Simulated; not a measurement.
# How the atoms of KZnF₃ vibrate

KZnF₃, cubic, space group Pm3̄m (No. 221), a = 4.096 Å. Drawn are three of the zone-centre modes. The arrows give direction and relative size of each atom's displacement. Modes computed with PBE+D3(BJ) by linear response, at the computed lattice constants.

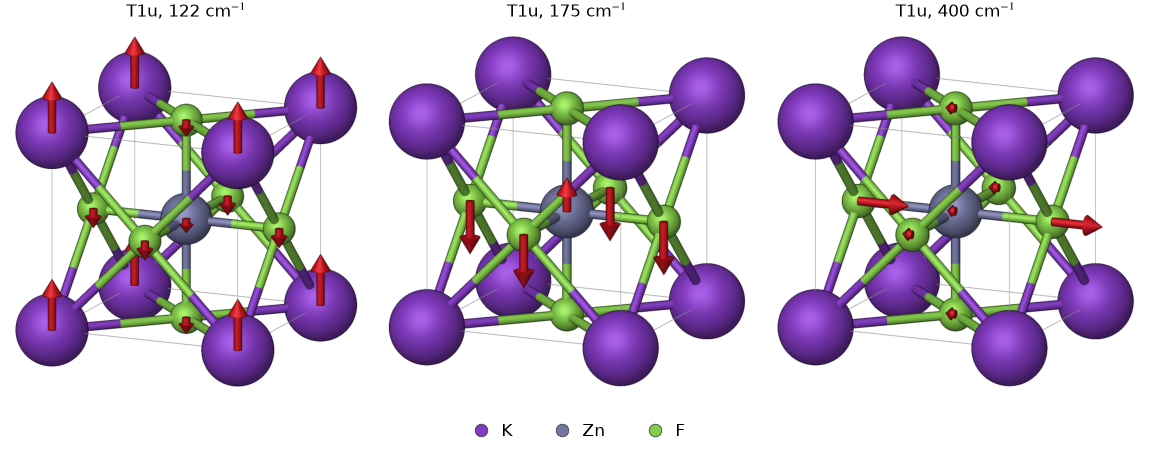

- The T1u mode at 122 cm⁻¹ is threefold, so the motion can also point elsewhere; in it K has 75 % of the kinetic energy. It absorbs infrared light.
- The T1u mode at 175 cm⁻¹ is threefold, so the motion can also point elsewhere; in it F has 59 % of the kinetic energy. It absorbs infrared light.
- The T1u mode at 400 cm⁻¹ is threefold, so the motion can also point elsewhere; in it only Zn and F atoms move.
- The electric field that a polar vibration sets up near the zone centre splits off a longitudinal mode at a higher frequency, which isn't drawn here.

Run time: 18 s on 4 threads of Intel Xeon Platinum 8488C (Sapphire Rapids), shared host (DFPT phonons, PBE+D3(BJ), KZnF3, 5 atoms, k-mesh 6×6×6, cutoff 420 eV).
